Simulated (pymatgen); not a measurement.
# NiC₄N₆: X-ray and neutron lines compared

NiC₄N₆, orthorhombic, space group Pnnm (No. 58), a = 6.049 Å, b = 7.060 Å and c = 7.270 Å (computed by DFT). The two patterns below are simulations from the same structure, for Cu Kα₁ radiation (1.5406 Å) and neutrons of 1.494 Å (without magnetic scattering). The axis Q = 4π sin θ/λ doesn’t depend on the wavelength, so lines of the same planes stand at the same place.

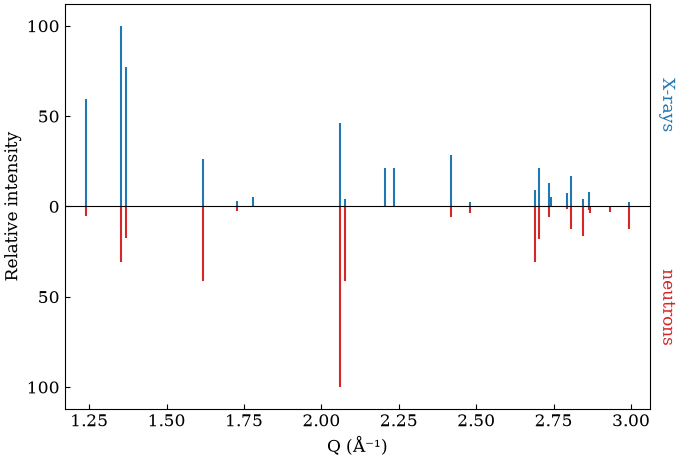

In the range that both cover, (101) (d = 4.650 Å) is the strongest line with X-rays and (120) (d = 3.049 Å) with neutrons. (120) goes from 46 % with X-rays to 100 % with neutrons. (101) goes from 100 % with X-rays to 31 % with neutrons. X-rays scatter from electrons, so Ni with 28 of them outweighs C with 6, and the atoms' scattering falls off towards high Q. Neutrons scatter from nuclei, without such a fall-off, and with scattering lengths that have nothing to do with the number of electrons: 10.3 fm for Ni, 9.4 fm for N and 6.6 fm for C. Both patterns are scaled to their strongest line in the range shown; lines under about 1 % are missing. Whether NiC₄N₆ takes this structure at room conditions isn't tested here.

Run times and hardware (pymatgen, NiC4N6), all on 1 thread of AMD EPYC 9R45 (Zen 5), shared host:

| run | wall time |
| --- | --- |
| X-ray powder pattern | 1.1 s |
| neutron powder pattern | 1.1 s |
